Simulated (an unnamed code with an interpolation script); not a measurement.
# What G₀W₀ does to the density of states of BiClO

BiClO (space group P4/nmm, No. 129), a = 3.886 Å and c = 7.349 Å. LDA levels and G₀W₀ quasiparticle levels, both computed with an electronic-structure code and interpolated to a dense mesh through Wannier functions; each level is drawn as a Gaussian (σ = 0.25 eV), and only the bands next to the gap are shown, the empty ones as far up as the interpolation can be trusted.

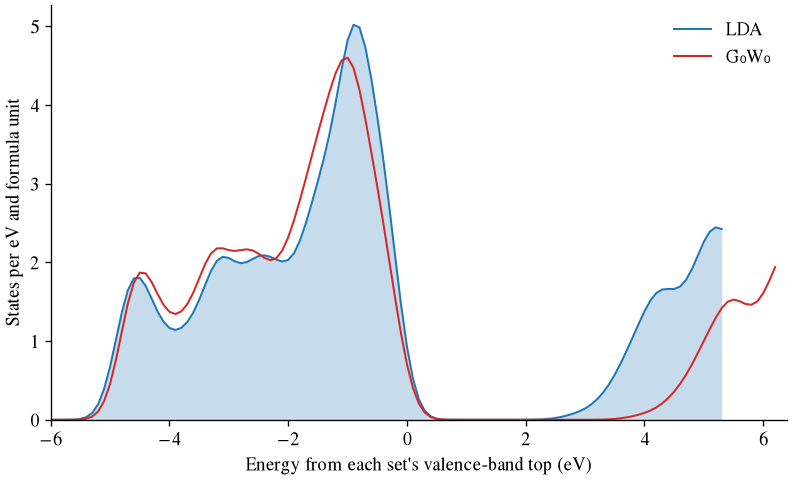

The quasiparticle correction widens the gap from 2.50 to 3.60 eV. The filled bands in the plot are 5.00 eV wide in LDA and 4.91 eV in G₀W₀. Spin–orbit coupling is left out. It splits the 6p states of Bi by over 1 eV, which narrows such gaps, often by several tenths of an eV. Basis and mesh are finite, so the G₀W₀ gap isn't fully converged. It also depends on the LDA levels that it starts from.

Measured cost of this study's runs, whether or not they are used above (LDA, BiClO, 6 atoms, k-mesh 4×4×2, cutoff 420 eV), all on 1 × NVIDIA H100 80GB HBM3 (shared by up to 6 runs) with 3 threads of AMD EPYC 7R13 (Zen 3), shared host:

| run | empty bands | screening cutoff | frequencies | wall time |
| --- | --- | --- | --- | --- |
| SCF and Wannier overlaps | – | – | – | 11 s |
| G0W0 | 462 | 150 eV | contour deformation | 51 s |
